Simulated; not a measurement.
# Bands, cutoff and cost in G0W0 for MgSiN2 (Pna2_1), part 2 of 2

How do accuracy and time trade against each other in G0W0 on MgSiN2 (Pna2_1)?

G0W0 on LDA, plane waves, PAW; PAW set soft_1. Known limits of the many-body steps: not at the basis limit; coarse k mesh.

So far. Step 4 (931 empty bands, screening to 180 eV): Against the run with 4×2×4 mesh, 433 empty bands, screening to 108 eV, PAW set soft_1 files, the gap moves by +0.11 eV.

## (5) Changing the k mesh: 2×2×2 mesh, 433 empty bands, screening to 108 eV, PAW set soft_1 files

A second mesh at equal bands and cutoff isolates the sampling error. Bands and cutoff differ from the step before, so it is read against an earlier run that matches them.

Contents of input.yaml:

```yaml
crystal:
  lattice:
    - [5.27078, 0.0, 0.0]
    - [0.0, 6.46916, 0.0]
    - [0.0, 0.0, 4.98401]
  atoms:
    - { symbol: Mg, position: [0.08448, 0.62255, 0.9866] }
    - { symbol: Mg, position: [0.91552, 0.37745, 0.4866] }
    - { symbol: Mg, position: [0.41552, 0.12255, 0.4866] }
    - { symbol: Mg, position: [0.58448, 0.87745, 0.9866] }
    - { symbol: Si, position: [0.0693, 0.1249, 0.0] }
    - { symbol: Si, position: [0.9307, 0.8751, 0.5] }
    - { symbol: Si, position: [0.4307, 0.6249, 0.5] }
    - { symbol: Si, position: [0.5693, 0.3751, 0.0] }
    - { symbol: "N", position: [0.04855, 0.09562, 0.3472] }
    - { symbol: "N", position: [0.95145, 0.90438, 0.8472] }
    - { symbol: "N", position: [0.45145, 0.59562, 0.8472] }
    - { symbol: "N", position: [0.54855, 0.40438, 0.3472] }
    - { symbol: "N", position: [0.10859, 0.65527, 0.4102] }
    - { symbol: "N", position: [0.89141, 0.34473, 0.9102] }
    - { symbol: "N", position: [0.39141, 0.15527, 0.9102] }
    - { symbol: "N", position: [0.60859, 0.84473, 0.4102] }
kpoints:
  mp_grid: { grid: [2, 2, 2] }
hamiltonian:
  xc: lda
  pseudopotentials: { kind: paw, paw: { folder: soft_1 }, xc_functional: pbe }
scf:
  occupations: { method: fixed }
gw:
  n_empty_bands: 433
  ecut_chi: 108
  qp_bands: [v4, c4]
  qp_kpoints: band_edges
  screening: { model: contour_deformation }
```

Launch:

```console
dft run input.yaml --threads 3 --pin off --max-ram 92160MiB --backend cuda --events-out ev --progress --plain --runs-dir out --devices 1 --max-vram 13GiB
```

Numbers of over 12 decimals in the logs are rounded to 6 here.

Log:

```text
GPUs: using 1 of 1 available (devices: 1).
[...]
GPU FFT provider: cuFFT
GPU libraries: cuBLAS 13.8.2, cuFFT 12.4.0, cuSOLVER 12.3.4
Crystal: 16 atoms, lattice volume = 169.942 Å³
Basis set: ecut = 420 eV, 3341 PW (Γ)
Bands: 64, of which v1, the nominal top of the filled ones, is band 48 counted from 1 (47 counted from 0)
Symmetry: 4 space group operations
[...]
k-points: 8
[...]
0    52     13.4929    -5.7780    -4.4086   -11.1524  0.8221    14.4670    14.4586  root
[...]
7    49     12.9409    -6.6339    -4.2839   -11.9014  0.8218    13.9328    13.9245  root
     7    50     12.9409    -6.6339    -4.2839   -11.9014  0.8218    13.9328    13.9245  root
     7    51     13.7566    -6.9875    -4.3555   -12.3595  0.8147    14.7828    14.7731  root
     7    52     13.7566    -6.9875    -4.3555   -12.3595  0.8147    14.7828    14.7731  root
[key lines of the parts left out:]
SCF converged after 9 iterations
Free energy (F): -13053.366163 eV
Fermi energy:    7.634202 eV
```

It took 20 s on 1 × NVIDIA H100 80GB HBM3 (shared by 6 runs) with 3 threads of AMD EPYC 7R13 (Zen 3), shared host; peak memory 1.5 GiB; 22 s of CPU time.

Numbers from this step:

```yaml
bands_summed: 481
rpa_eps_infinity_on_this_mesh_eigenvalues: 4.240, 4.310, 4.335
plane_waves_in_the_screening_matrix: 439
g0w0_gap_on_the_mesh: 5.672 eV
k_of_the_valence_top: 0, -0.5, -0.5
k_of_the_conduction_bottom: 0, 0, 0
starting_gap_on_the_mesh: 4.127 eV
least_direct_g0w0_gap_on_the_computed_points: 6.164 eV
```

Against the run with 4×2×4 mesh, 433 empty bands, screening to 108 eV, PAW set soft_1 files, the gap moves by +0.007 eV.

## (6) Changing the frequency model: 4×2×4 mesh, 931 empty bands, screening to 180 eV, plasmon pole, PAW set soft_1 files

A plasmon pole stands in for the full frequency dependence of the screening; this run shows what that costs in accuracy. Bands and cutoff differ from the step before, so it is read against an earlier run that matches them.

Edit input.yaml of step 5 so:

```diff
@@ -23,3 +23,3 @@
 kpoints:
-  mp_grid: { grid: [2, 2, 2] }
+  mp_grid: { grid: [4, 2, 4] }
 hamiltonian:
@@ -30,6 +30,6 @@
 gw:
-  n_empty_bands: 433
-  ecut_chi: 108
+  n_empty_bands: 931
+  ecut_chi: 180.0
   qp_bands: [v4, c4]
   qp_kpoints: band_edges
-  screening: { model: contour_deformation }
+  screening: { model: godby_needs }
```

Log:

```text
GPUs: using 1 of 1 available (devices: 1).
[...]
GPU FFT provider: cuFFT
GPU libraries: cuBLAS 13.8.2, cuFFT 12.4.0, cuSOLVER 12.3.4
Crystal: 16 atoms, lattice volume = 169.942 Å³
Basis set: ecut = 420 eV, 3341 PW (Γ)
Bands: 64, of which v1, the nominal top of the filled ones, is band 48 counted from 1 (47 counted from 0)
Symmetry: 4 space group operations
[...]
k-points: 18 of 32 (time reversal used)
[...]
0    52     13.4924    -5.8372    -4.4061   -11.1530  0.8354    14.4064    14.4022  root
[...]
17    49     12.9404    -6.6976    -4.2913   -11.9019  0.8337    13.8574    13.8533  root
    17    50     12.9404    -6.6976    -4.2913   -11.9019  0.8337    13.8574    13.8533  root
    17    51     13.7559    -7.0447    -4.3738   -12.3605  0.8278    14.7024    14.6979  root
    17    52     13.7559    -7.0447    -4.3738   -12.3605  0.8278    14.7024    14.6979  root
[key lines of the parts left out:]
SCF converged after 9 iterations
Free energy (F): -13053.386441 eV
Fermi energy:    7.632073 eV
```

It took 3.2 min on 1 × NVIDIA H100 80GB HBM3 (shared by 6 runs) with 3 threads; peak memory 6.6 GiB.

Numbers from this step:

```yaml
bands_summed: 979
plasmon_pole_fit_frequency: 27.91 eV
rpa_eps_infinity_on_this_mesh_eigenvalues: 4.194, 4.203, 4.251
plane_waves_in_the_screening_matrix: 931
g0w0_gap_on_the_mesh: 5.736 eV
k_of_the_valence_top: 0, -0.5, -0.5
k_of_the_conduction_bottom: 0, 0, 0
starting_gap_on_the_mesh: 4.128 eV
least_direct_g0w0_gap_on_the_computed_points: 6.227 eV
```

Against the run with 4×2×4 mesh, 931 empty bands, screening to 180 eV, PAW set soft_1 files, the gap moves by −0.04 eV.

## (7) Changing the files and raising the bands: 4×2×4 mesh, 1381 empty bands, screening to 234 eV, hard PAW files

Other atomic data (hard PAW) test the pseudisation: the cutoff goes from 420 to 870 eV, with the same valence electrons. Bands and screening cutoff change too, so the step is no clean test of the files.

This step: G0W0 on LDA, plane waves, PAW.

Edit input.yaml of step 6 so:

```diff
@@ -26,3 +26,3 @@
   xc: lda
-  pseudopotentials: { kind: paw, paw: { folder: soft_1 }, xc_functional: pbe }
+  pseudopotentials: { kind: paw, source: dft }
 scf:
@@ -30,6 +30,6 @@
 gw:
-  n_empty_bands: 931
-  ecut_chi: 180.0
+  n_empty_bands: 1381
+  ecut_chi: 234.0
   qp_bands: [v4, c4]
   qp_kpoints: band_edges
-  screening: { model: godby_needs }
+  screening: { model: contour_deformation }
```

Log:

```text
GPUs: using 1 of 1 available (devices: 1).
[...]
GPU FFT provider: cuFFT
GPU libraries: cuBLAS 13.8.2, cuFFT 12.4.0, cuSOLVER 12.3.4
Crystal: 16 atoms, lattice volume = 169.942 Å³
Basis set: ecut = 870 eV, 9893 PW (Γ)
Bands: 64, of which v1, the nominal top of the filled ones, is band 48 counted from 1 (47 counted from 0)
Symmetry: 4 space group operations
[...]
k-points: 18 of 32 (time reversal used)
[...]
0    52     13.5009    -5.7615    -4.4924   -11.1083  0.8241    14.3613    14.3553  root
[...]
17    49     12.9467    -6.6409    -4.3840   -11.8680  0.8235    13.7953    13.7897  root
    17    50     12.9467    -6.6409    -4.3840   -11.8680  0.8235    13.7953    13.7897  root
    17    51     13.7641    -7.0214    -4.4852   -12.3491  0.8157    14.6128    14.6066  root
    17    52     13.7641    -7.0214    -4.4852   -12.3491  0.8157    14.6128    14.6066  root
[key lines of the parts left out:]
SCF converged after 9 iterations
Free energy (F): -13053.280036 eV
Fermi energy:    7.638518 eV
```

Elapsed: 5.1 min, on 1 × NVIDIA H100 80GB HBM3 (shared by 6 runs) with 3 threads; peak memory 10 GiB.

This step gave:

```
bands summed                                 : 1429
RPA ε∞ on this mesh (eigenvalues)            : 4.190, 4.198, 4.247
plane waves in the screening matrix          : 1393
G0W0 gap on the mesh                         : 5.836 eV
k of the valence top                         : 0, -0.5, -0.5
k of the conduction bottom                   : 0, 0, 0
starting gap on the mesh                     : 4.135 eV
least direct G0W0 gap on the computed points : 6.310 eV
```

Against the run with 4×2×4 mesh, 931 empty bands, screening to 180 eV, PAW set soft_1 files, the gap moves by +0.06 eV.

## (8) Side by side

Times are wall times on 1 × NVIDIA H100 80GB HBM3 (shared by 6 runs) with 3 threads of AMD EPYC 7R13 (Zen 3), shared host, good to a factor of about two.

```tsv
mesh	files	frequency	bands summed	cutoff (eV)	start (eV)	G0W0 (eV)	time	host memory (GiB)
4×2×4	PAW set soft_1	contour deformation	201	54	4.128	5.385	21 s	1.4
4×2×4	PAW set soft_1	contour deformation	481	108	4.128	5.665	30 s	2.1
4×2×4	PAW set soft_1	contour deformation	979	180	4.128	5.775	78 s	4.2
2×2×2	PAW set soft_1	contour deformation	481	108	4.127	5.672	20 s	1.5
4×2×4	PAW set soft_1	plasmon pole	979	180	4.128	5.736	3.2 min	6.6
4×2×4	hard PAW	contour deformation	1429	234	4.135	5.836	5.1 min	10
```

The parts of the quasiparticle energy at the two band edges (eV; QP = start + Σx + Σc − Vxc):

```tsv
run	edge	start	Σx	Σc	Vxc	Z	QP
201 bands	valence top	7.63	-21.42	3.63	-17.65	0.79	7.50
201 bands	conduction bottom	11.76	-9.50	-3.75	-14.37	0.82	12.88
481 bands	valence top	7.63	-21.42	3.18	-17.65	0.78	7.04
481 bands	conduction bottom	11.76	-9.50	-3.93	-14.37	0.82	12.71
979 bands	valence top	7.63	-21.42	2.91	-17.65	0.78	6.77
979 bands	conduction bottom	11.76	-9.50	-4.09	-14.37	0.82	12.54
```

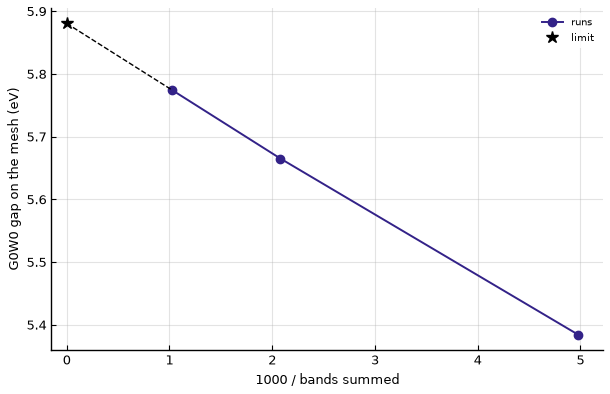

The gap against one over the number of bands; the dashed line carries the two highest rungs to the limit.

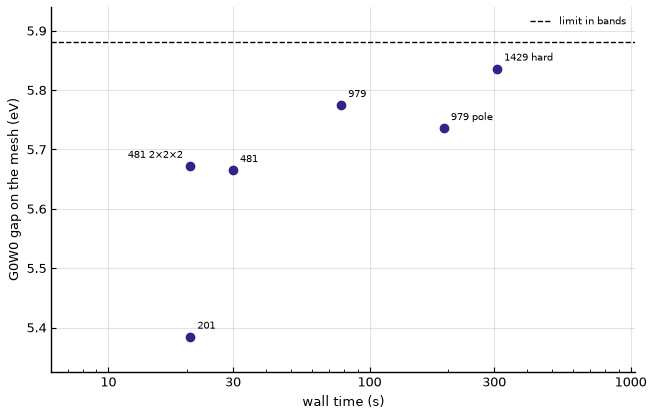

Result against wall time.

## (9) Results

```yaml
201_bands_54_ev: 5.385 eV
481_bands_108_ev: 5.665 eV
979_bands_180_ev: 5.775 eV
estimated_limit_in_bands_and_cutoff: 5.88 eV
mesh_and_start: 4×2×4, LDA
```

A line in one over the bands through the two highest rungs gives 5.88 eV, +0.11 eV from the top rung; the pair below gives 5.87 eV, in fair agreement. The rungs stand 0.50 eV (201 bands), 0.22 eV (481 bands) and 0.11 eV (979 bands) from it. From 201 to 979 bands the gap moves by +0.39 eV while the time grows 3.8-fold. Σc changes by −0.73 eV at the valence top and −0.34 eV at the conduction bottom, so the valence edge carries most of the change. On the 2×2×2 mesh in place of 4×2×4 the gap differs by +0.01 eV, of which −0.001 eV is already in the start. The plasmon-pole model gives −0.04 eV against contour deformation, 2 % of the correction, and saved no time in this program. With hard PAW files and 1429 bands the gap is 5.84 eV; the line for the PAW set soft_1 files gives 5.81 eV at that count, a difference of +0.03 eV that holds the line's own error too. The 4×2×4 mesh is coarse for this cell (its supercell is 13 Å along the shortest edge). The RPA ε∞ on it, from the LDA start, is 4.19, 4.20 and 4.25; such meshes misread the long-range screening, most where the gap is narrow.

[Paths, hosts, dates, memory and timing lines, banners, echoed tables and standing remarks are left out of the program output.]

[Logs are printed without paths, hosts, clocks, repeated set-up lines and the standing remarks that a program may print on its own settings, such as how far it seeks lower states.]

[Runs of the session that timed out or met a known fault of the program may be left out.]

[Cells called generated may have been cut or substituted from an entry of the Crystallography Open Database or the Materials Project.]

[Hosts, paths, dates, database ids (printed as entryN), source tags and the programs' standing remarks are cut or masked in the printed files.]
